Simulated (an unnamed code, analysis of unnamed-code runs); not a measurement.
**V_O (F centre) (+1) in a 135-atom cell of Li2O (Fm-3m)**

One charge state (+1) of a vacancy in Li2O (Fm-3m), run in a cell of 135 host atoms with 1 O taken out.

Calculated with the unnamed code; plane-wave PAW DFT, PBE; relaxation and single points of a defect supercell at fixed charge in a uniform background.

**1. The starting structure**

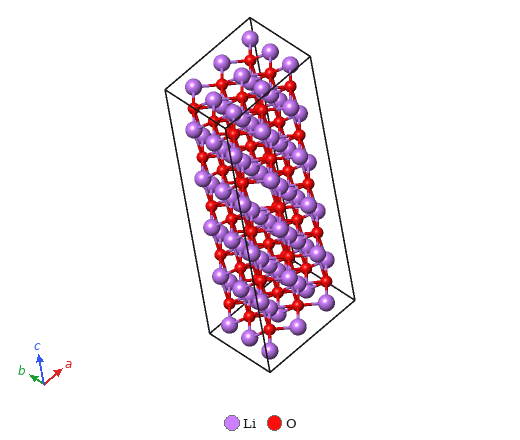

The cell as given, slightly off an axis (lithium purple, oxygen red).

The cell holds 134 atoms: 90 Li and 44 O. Cell: a = 9.813 Å, b = 9.813 Å, c = 16.354 Å, α = 60.0°, β = 60.0°, γ = 60.0°. It derives from Li2O (space group Fm-3m). Nearest the centre at fractional (0.333, 0.667, 0.600): Li22 at 2.00 Å, Li37 at 2.00 Å, Li41 at 2.00 Å, Li83 at 2.00 Å, Li86 at 2.00 Å, Li25 at 2.00 Å, Li71 at 2.00 Å, Li67 at 2.00 Å. The cell carries charge +1.

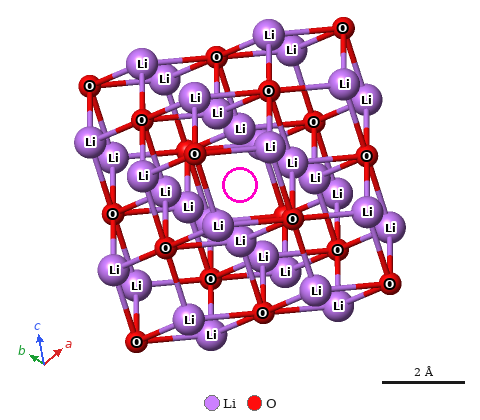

The atoms within 5 Å of the centre. A ring marks the centre wherever it is empty.

Known beforehand: the electronic dielectric constant, 2.92, and the static one, 7.83, from a response run on this crystal (DFPT, PBE) at that run's own cell.

The cell's shortest repeat is 9.8 Å.

The run is spin-polarised, with the moment locked to 1 μB.

**2. Relaxation, PBE**

Each atom starts 0.05 Å or so off its site in a random direction: a symmetric start keeps its symmetry, and would miss off-centre moves and Jahn–Teller distortions. Forces are taken at the zone centre alone. The cell holds 1 electron fewer than the neutral one, with a uniform background that keeps it neutral on the whole. The electron count is odd, so at least one spin is unpaired; this run locks the moment at 1 μB.

qp1_M1.relax_smeared/input.yaml reads:

```yaml
crystal:
  lattice:
    - [0.0, 2.31286717, 2.31286717]
    - [2.31286717, 0.0, 2.31286717]
    - [2.31286717, 2.31286717, 0.0]
  atoms:
    - { symbol: Li, position: [0.75, 0.75, 0.75] }
    - { symbol: Li, position: [0.25, 0.25, 0.25] }
    - { symbol: O, position: [0.0, 0.0, 0.0] }
  supercell: [3, 3, 5]
  defects: [{ vacancy: 86 }]
total_charge: 1
basis:
  ecutwfc: 420
  xc_grid: 2
hamiltonian:
  xc: pbe
kpoints:
  mp_grid: { grid: [1, 1, 1] }
magnetization:
  spin_polarized: true
  initial_magnetization: 1
  spin_locking: { lock_magnetization: hard }
scf:
  occupations: { method: fermi_dirac, width: 0.01 }
  max_iter: 60
output:
  forces: true
  charged_corrections: { epsilon: 2.92, static_epsilon: 7.83 }
relax:
  f_tol: 0.01
  max_steps: 80
  random_displacement: { amplitude: 0.05, seed: 7 }
checkpoint:
  write: "../qp1_M1.relax_smeared.run"
  compress: false
  write_wavefunctions: true
  write_every: 100000
```

Command:

```
$ dft run input.yaml --threads 4 --pin off --max-ram 14131MiB --backend cpu --events-out ev --progress --plain --runs-dir out
```

Numbers of over 12 decimals in the logs are rounded to 6 here.

Output:

```text
[... repeated set-up lines and file paths are left out, and long positions are rounded to six places ...]
Engine: dft, aarch64-unknown-linux-gnu
Pseudopotentials: kind: paw
Pseudopotential: Li, paw, valence charge 3, recommended cutoff 420 eV (normal), Li.paw
Pseudopotential: O, paw, valence charge 6, recommended cutoff 420 eV (normal), O.paw
Functional definition: PBE
  parameter kappa = 0.804
  parameter beta = 0.066725
  exchange = pbe_x(kappa = kappa, mu = beta*pi^2/3)
  correlation = pbe_c(beta = beta)
Crystal: 134 atoms, lattice volume = 1113.511 Å³
Basis set: ecut = 420 eV, 21843 PW (Γ), exchange–correlation on 144×144×240 points (8 copies of the dense FFT grid, shifted against one another)
Bands: 401, of which v1, the nominal top of the filled ones, is band 267 counted from 1 (266 counted from 0)
Symmetry: 1 space group operations
k-points: 1
Non-local potential: Li, projectors of the file, l = 0: 3, l = 1: 2, l = 2: 1
Non-local potential: O, projectors of the file, l = 0: 2, l = 1: 2, l = 2: 1
PAW form: soft (Blöchl's): semilocal exchange-correlation on the pseudo side does not see the compensation charge
PAW one-centre angular grid: Li, 110 points (default); XC on 64 Gauss nodes
PAW one-centre angular grid: O, 110 points (default); XC on 64 Gauss nodes
Initial density: superposition of atomic densities (chi_scale 0.1, normalization cell, long waves kept (reshape's long-wave potential 0.53 eV rms))
Starting moments: Σ|m| = 1 μB on 134 of 134 sites
Initial wavefunctions: pseudopotential atomic-orbital guess
Functional: x = pbe(κ = 0.804, μ = 0.219515), c = pbe(β = 0.066725)
SCF iter   1: F=—  HF=-43526.834325 eV  |F-HF|=—  |Δ(HF+E_count)|=         —  Δρ=2.45e-2 (↑2.29e-2 ↓2.45e-2)  dr2=1.91e1  dr2_m=6.83e-2  M=1.000 μB ∫|m|=1.020 μB  β_m=0.30  ethr=3.10e-3  ⟨swp⟩=5.0  Hψ=3122  notcnv=0  defer=172
preconditioner: auto → Resta (q_TF=auto, 2.413 Å⁻¹)  ε∞=3.0  [insulator: Δε(μ)=0.453 eV  Ē_g=14.859 eV  σ=0.010 eV  W_gap=1.00  n_scr=266 (ndim 8)  ℏωp=20.9 eV  f_vac=0.000  D(μ)=0.00/eV (n_scr^D=0)  ε∞_Penn≈3.0]
spin=Collinear: Resta preconditioning applied to the charge; magnetization (m = ρ↑ − ρ↓) channel mixes plain (no charge-response kernel on spin).
SCF iter   2: F=—  HF=-43524.583477 eV  |F-HF|=—  |Δ(HF+E_count)|=    2.25e0  Δρ=1.85e-2 (↑1.74e-2 ↓1.85e-2)  dr2=1.10e1  dr2_m=3.77e-2  M=1.000 μB ∫|m|=1.022 μB  β_m=0.65  ethr=3.10e-3  ⟨swp⟩=2.0  Hψ=931  notcnv=0  defer=240
SCF iter   3: F=—  HF=-43525.048006 eV  |F-HF|=—  |Δ(HF+E_count)|=   4.65e-1  Δρ=2.93e-3 (↑2.92e-3 ↓2.93e-3)  dr2=3.82e-1  dr2_m=1.69e-4  M=1.000 μB ∫|m|=1.040 μB  β_m=0.62  ethr=2.07e-3  ⟨swp⟩=2.5  Hψ=825  notcnv=0  defer=256
SCF iter   4: F=—  HF=-43525.083057 eV  |F-HF|=—  |Δ(HF+E_count)|=   3.51e-2  Δρ=1.30e-3 (↑1.25e-3 ↓1.30e-3)  dr2=5.22e-2  dr2_m=1.38e-4  M=1.000 μB ∫|m|=1.039 μB  β_m=0.73  ethr=7.17e-5  ⟨swp⟩=2.0  Hψ=1101  notcnv=0  defer=256
SCF iter   5: F=—  HF=-43525.128909 eV  |F-HF|=—  |Δ(HF+E_count)|=   4.59e-2  Δρ=4.64e-4 (↑4.56e-4 ↓4.64e-4)  dr2=6.48e-3  dr2_m=8.33e-6  M=1.000 μB ∫|m|=1.037 μB  β_m=0.74  ethr=9.80e-6  ⟨swp⟩=3.0  Hψ=917  notcnv=0  defer=256
SCF iter   6: F=—  HF=-43525.134070 eV  |F-HF|=—  |Δ(HF+E_count)|=   5.16e-3  Δρ=2.25e-4 (↑2.25e-4 ↓2.25e-4)  dr2=1.55e-3  dr2_m=2.79e-7  M=1.000 μB ∫|m|=1.036 μB  β_m=0.64  ethr=1.22e-6  ⟨swp⟩=2.0  Hψ=1091  notcnv=0  defer=259
SCF iter   7: F=—  HF=-43525.134407 eV  |F-HF|=—  |Δ(HF+E_count)|=   3.37e-4  Δρ=3.92e-5 (↑3.92e-5 ↓3.91e-5)  dr2=4.46e-5  dr2_m=1.20e-7  M=1.000 μB ∫|m|=1.036 μB  β_m=0.82  ethr=2.92e-7  ⟨swp⟩=2.0  Hψ=887  notcnv=0  defer=259
SCF iter   8: F=—  HF=-43525.134549 eV  |F-HF|=—  |Δ(HF+E_count)|=   1.43e-4  Δρ=2.23e-5 (↑2.20e-5 ↓2.23e-5)  dr2=1.83e-5  dr2_m=5.72e-9  M=1.000 μB ∫|m|=1.036 μB  β_m=0.67  ethr=8.36e-9  ⟨swp⟩=2.0  Hψ=895  notcnv=0  defer=259
SCF iter   9: F=-43525.134552 eV  HF=-43525.134551 eV  |F-HF|=7.34e-7  |Δ(HF+E_count)|=   1.69e-6  Δρ=4.15e-6 (↑4.14e-6 ↓4.15e-6)  dr2=5.14e-7  dr2_m=1.93e-9  M=1.000 μB ∫|m|=1.036 μB  ethr=4.69e-10  ⟨swp⟩=2.0  Hψ=1704  notcnv=0
SCF 1 converged in 9 iterations: F = -43525.134552 eV  dr2 = 5.14e-7
  greatest PAW one-centre occupation: 1.000 electrons in one spin orbital (limit 2), on the Li atom at site 72 (counted from 0), in its partial waves of l = 0
relax step   1: F+E_penalty+E_count = -43525.13455161 eV  Δ(F+E_penalty+E_count) = +0.000e0 eV  max|allowed force component| = 1.131e0 eV/Å  Δτ_max = 0.0000 Å  (9 SCF iters, dr2 threshold 2.50e-6 eV, accepted)
[... the SCF cycles and remarks between the steps are left out from here to the last step ...]
relax step   2: F+E_penalty+E_count = -43526.86180924 eV  Δ(F+E_penalty+E_count) = -1.727e0 eV  max|allowed force component| = 5.225e-1 eV/Å  Δτ_max = 0.1473 Å  (6 SCF iters, dr2 threshold 7.99e-5 eV, accepted)
relax step   3: F+E_penalty+E_count = -43527.42866712 eV  Δ(F+E_penalty+E_count) = -5.669e-1 eV  max|allowed force component| = 4.480e-2 eV/Å  Δτ_max = 0.0856 Å  (7 SCF iters, dr2 threshold 1.71e-5 eV, accepted)
relax step   4: F+E_penalty+E_count = -43527.43083899 eV  Δ(F+E_penalty+E_count) = -2.172e-3 eV  max|allowed force component| = 3.522e-3 eV/Å  Δτ_max = 0.0065 Å  (6 SCF iters, dr2 threshold 1.25e-7 eV, accepted)
iter 1 solved again at ethr=1.57e-11 eV; its pass at ethr=3.10e-3 eV (dr2=8.39e-8 eV) is discarded
SCF iter   1: F=—  HF=-43527.430839 eV  |F-HF|=—  |Δ(HF+E_count)|=         —  Δρ=1.57e-6 (↑1.57e-6 ↓1.56e-6)  dr2=8.47e-8  dr2_m=1.85e-10  M=1.000 μB ∫|m|=1.026 μB  β_m=0.30  ethr=1.57e-11  ⟨swp⟩=1.0  Hψ=2231  notcnv=0  defer=258
SCF iter   2: F=-43527.430839 eV  HF=-43527.430839 eV  |F-HF|=3.93e-9  |Δ(HF+E_count)|=   1.15e-8  Δρ=5.84e-7 (↑5.84e-7 ↓5.71e-7)  dr2=1.17e-8  dr2_m=1.06e-10  M=1.000 μB ∫|m|=1.026 μB  ethr=1.57e-11  ⟨swp⟩=2.0  Hψ=1163  notcnv=0
SCF 5 converged in 2 iterations: F = -43527.430839 eV  dr2 = 1.17e-8
relax step   5: F+E_penalty+E_count = -43527.43083904 eV  Δ(F+E_penalty+E_count) = -4.447e-8 eV  max|allowed force component| = 3.513e-3 eV/Å  Δτ_max = 0.0000 Å  (2 SCF iters, accepted)
NSCF: frozen V_eff on 1 k-points
the search or the solves at the SCF's close may have found levels that the self-consistency loop had missed (the run counts none). By its estimate they hold under 1e-12 electrons; where the run keeps them, the occupations were computed again with them
the band table was solved once a step of the walk had ended and its energy, with any forces and stress, was formed, with the checks that follow a solve (3551 applications of the Hamiltonian). They found nothing against the state; [...]
SCF converged after 2 iterations
Magnetization: 1.0000 μB (267.0000 up, 266.0000 down)
Absolute magnetization: 1.0266 μB (∫|ρ↑−ρ↓|, with the PAW one-centre terms)
Spin contamination: 0.0020 ħ² per cell (⟨S²⟩ above its minimum at these occupations)
Per-site moments (μB) at R_I (Å): [(5.420320365199492e-6, 0.825430), (5.204315294730453e-6, 0.822543), (1.095486977290152e-5, 0.814830), [... 131 left out ...]
Free energy (F): -43527.430839 eV
Harris-Foulkes:  -43527.430839 eV  (|F-HF|=3.93e-9)
Internal energy: -43527.430839 eV  (E = F + TS)
E sigma→0 (E₀):  -43527.430839 eV
Fermi energy:    5.233549 (↑ 6.274067, ↓ 4.435236) eV
--- Per-component energies (eV) ---
  E_band       = -7838.811202
  E_kinetic    = 9834.049829
  E_local      = -25909.577350  (includes V_loc(G=0)·N_el)
  E_nonlocal   = -862.696017
  E_hartree    = 8662.119889
  E_xc         = -4307.098677
  E_vxc        = -5512.048773  (∫ρ·V_xc dr)
  E_paw        = -8851.451445  (= ΣΔE_a)
  E_vpaw       = -2712.888837  (= ΣTr[D̂ρ^β])
  E_aug_tail   = 0.114338  (compensation charges beyond the density's cutoff)
  E_ewald      = -22092.891405
  E_smearing   = -0.000000  (= −TS)
  E_closure    = -0.000000  (closes the sum)
  E_deformation_potential = 17.162537  (in the stress; not in F)
  Σ components = -43527.430839   (vs F -43527.430839, Δ=0.00e0)
--- Forces (eV/Å), atoms counted from 1 ---
  atom   1  Li     0.00063568    -0.00144524    -0.00001146
  atom   2  Li    -0.00112478     0.00099030     0.00063633
  [... 19 atoms left out ...]
  atom  22  Li     0.00054844     0.00099012    -0.00008326
  [... 2 atoms left out ...]
  atom  25  Li     0.00018518    -0.00026317     0.00019453
  [... 11 atoms left out ...]
  atom  37  Li    -0.00022604    -0.00027661    -0.00173528
  [... 3 atoms left out ...]
  atom  41  Li    -0.00258609     0.00038904     0.00041704
  [... 12 atoms left out ...]
  atom  54  O      0.00123890     0.00064064    -0.00093661
  [... 12 atoms left out ...]
  atom  67  Li     0.00204992    -0.00123184    -0.00137409
  [... 3 atoms left out ...]
  atom  71  Li    -0.00041332    -0.00064134     0.00206235
  [... 11 atoms left out ...]
  atom  83  Li     0.00060428     0.00151971    -0.00040145
  atom  84  O     -0.00001735    -0.00024442    -0.00052718
  [... 1 atom left out ...]
  atom  86  Li    -0.00095804    -0.00081351    -0.00018765
  [... 48 atoms left out ...]
  max |Σ_I F_I| component: 1.98e-5 eV/Å
--- Charged-cell corrections in eV (Makov–Payne, q = +1.000 e, ε = 7.830) ---
  F (periodic)     = -43527.430839  (uncorrected; the corrections below are reported, never added to it)
  E_corr1          = +0.240653  (monopole, q²α_M/2εL)
  F Makov-Payne    = -43527.190186  (F + E_corr1; no measured alignment; for a localised charge, not one spread in a band: unchecked)
  no potential alignment in this run, which stands beside a crystal: run the host's input off dft write-host-input, and read the two finished runs by dft place-levels (neither reads a slab, a wire or a sheet, whose cell leaves a vacuum)
--- Band table (eV) ---
  k-point 0 ↑: bands = ["-40.3081", "-40.2820", "-40.2809", "-40.2728", [... 393 left out ...] "16.0441", "16.0498", "16.0626", "16.0664"]
  k-point 0 ↓: bands = ["-40.2844", "-40.2576", "-40.2566", "-40.2494", [... 393 left out ...] "16.0507", "16.0679", "16.0695", "16.0700"]
--- Relaxed structure (5 steps of the walk, 5 accepted, 0 SCFs on fresh bases) ---
  F+E_penalty+E_count = -43527.43083904 eV   max|allowed force component| = 3.513e-3 eV/Å
  atoms:
    - { symbol: Li, position: [0.250228, 0.250596, 0.149817] }
    - { symbol: Li, position: [0.083844, 0.082869, 0.050024] }
    [... 19 atoms left out ...]
    - { symbol: Li, position: [0.242023, 0.575640, 0.545371] }
    [... 2 atoms left out ...]
    - { symbol: Li, position: [0.241984, 0.575556, 0.764388] }
    [... 11 atoms left out ...]
    - { symbol: Li, position: [0.242039, 0.940471, 0.545346] }
    [... 3 atoms left out ...]
    - { symbol: Li, position: [0.059564, 0.758054, 0.654863] }
    [... 12 atoms left out ...]
    - { symbol: O, position: [0.333146, -0.000417, 0.400516] }
    [... 12 atoms left out ...]
    - { symbol: Li, position: [0.606932, 0.575583, 0.545332] }
    [... 3 atoms left out ...]
    - { symbol: Li, position: [0.424442, 0.393163, 0.654858] }
    [... 11 atoms left out ...]
    - { symbol: Li, position: [0.424502, 0.758110, 0.435779] }
    - { symbol: O, position: [0.333165, 0.666774, 0.400512] }
    [... 1 atom left out ...]
    - { symbol: Li, position: [0.424451, 0.758016, 0.654823] }
    [... 48 atoms left out ...]
```

Elapsed: 98 s, on 4 threads of Arm Neoverse V2, shared host; peak memory 2.8 GiB.

Step by step:

| step | energy less that of the first step (eV) | largest force component (eV/Å) |
| --- | --- | --- |
| 1 | 0.0000 | 1.1310 |
| 2 | -1.7273 | 0.5225 |
| 3 | -2.2941 | 0.0448 |
| 4 | -2.2963 | 0.0035 |
| 5 | -2.2963 | 0.0035 |

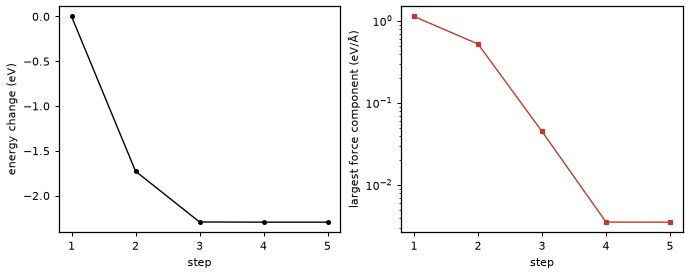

Energy and largest force along the relaxation.

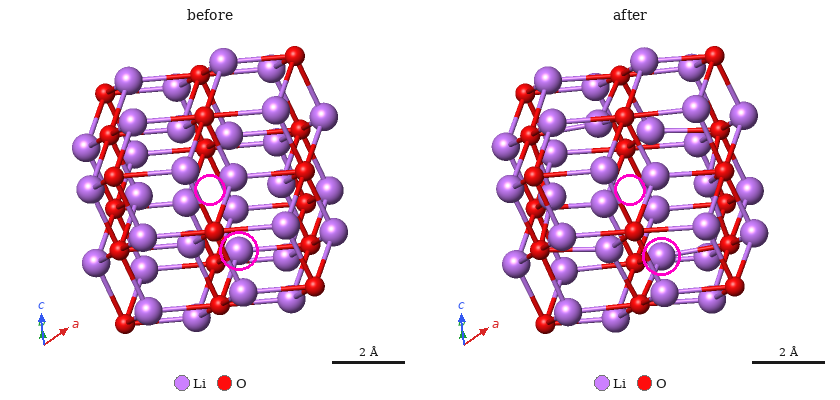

Before and after: the atoms that start within 5 Å of the centre. Li83, which moves most, is ringed if it is among them. A ring with no atom in it marks the empty centre.

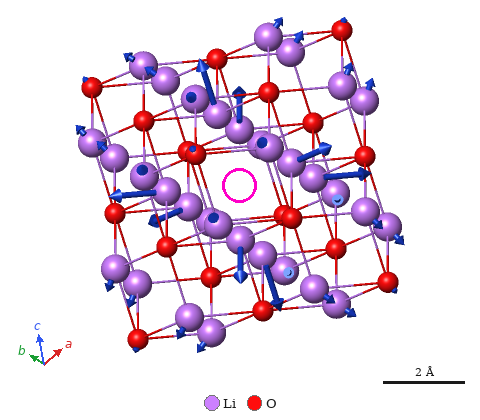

Displacements in the relaxation from the typed sites near the centre, exaggerated, the mean shift taken out; the longest in the cell stands for 0.19 Å. A ring marks the centre wherever it is empty.

The atoms that moved most (Å, from the sites as typed, ahead of the random displacement, the mean shift of all atoms taken out):

| atom | dx | dy | dz | length |
| --- | --- | --- | --- | --- |
| Li83 | -0.110 | -0.110 | 0.110 | 0.191 |
| Li25 | 0.110 | 0.110 | -0.110 | 0.191 |
| Li67 | -0.110 | 0.109 | 0.109 | 0.190 |
| Li41 | 0.110 | -0.109 | -0.110 | 0.190 |
| Li71 | -0.109 | 0.110 | -0.110 | 0.190 |
| Li37 | 0.109 | -0.109 | 0.109 | 0.189 |
| Li86 | 0.109 | 0.109 | 0.109 | 0.189 |
| Li22 | -0.109 | -0.109 | -0.109 | 0.189 |

The largest force component ends at 0.0035 eV/Å, within the tolerance of 0.01 eV/Å. The energy fell by 2.30 eV, counted from the randomly displaced start.

Neighbours of the ideal centre at the end:

| atom | distance (Å) |
| --- | --- |
| Li22 | 2.190 |
| Li71 | 2.191 |
| Li67 | 2.192 |
| Li83 | 2.193 |
| Li41 | 2.193 |
| Li37 | 2.194 |
| Li86 | 2.194 |
| Li25 | 2.195 |

(Continued in part 2 of 2.)

[Logs are printed without paths, hosts, clocks, repeated set-up lines and the standing remarks that a program may print on its own settings, such as how far it seeks lower states.]

[Hosts, paths, dates, database ids (printed as entryN), source tags and the programs' standing remarks are cut or masked in the printed files.]

[A defect's name tells the site on which it was built; relaxed atoms can leave that site.]

[For some hosts the program warned that the k-mesh of the response run may be too coarse for force constants and the static dielectric constant; such warnings are not shown here.]
